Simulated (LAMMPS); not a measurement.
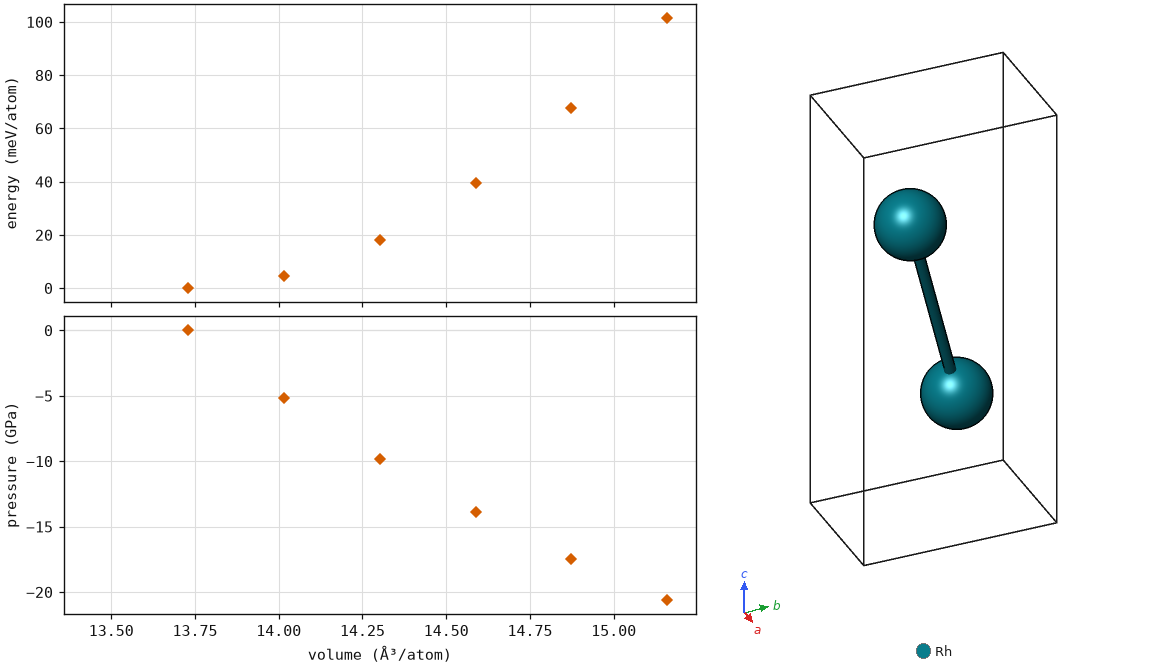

The figure shows the energy and pressure against volume for Rh, space group P6_3/mmc (No. 194). The conventional cell is drawn beside the plot.

Cell as given: a = 2.731 Å, b = 2.731 Å, c = 4.428 Å, α = 90.00°, β = 90.00°, γ = 120.00°; 2 atoms.

Method: interatomic potential or force field; energies at scaled volumes of the given cell, shape and fractions fixed unless a setting frees them, counted from the fit's minimum, third-order Birch-Murnaghan fit (LAMMPS 22 Jul 2025 update 4).

- method: MEAM
- potentials: library.meam

The point at volume 13.44 Å³/atom is left out of the plot. What does the calculation give there?

```json
{"volume (Å³/atom)": "13.44", "energy (meV/atom)": "5", "pressure (GPa)": "6.00"}
```

Limits of the calculation: shape and atomic fractions are frozen while scaling, which makes layered, chain and framework solids too stiff.

The LAMMPS run behind this took 0.09 s on one thread of Arm Neoverse V1. Command: `lmp -in in.lammps -log none -nocite`. The host was shared with other jobs.
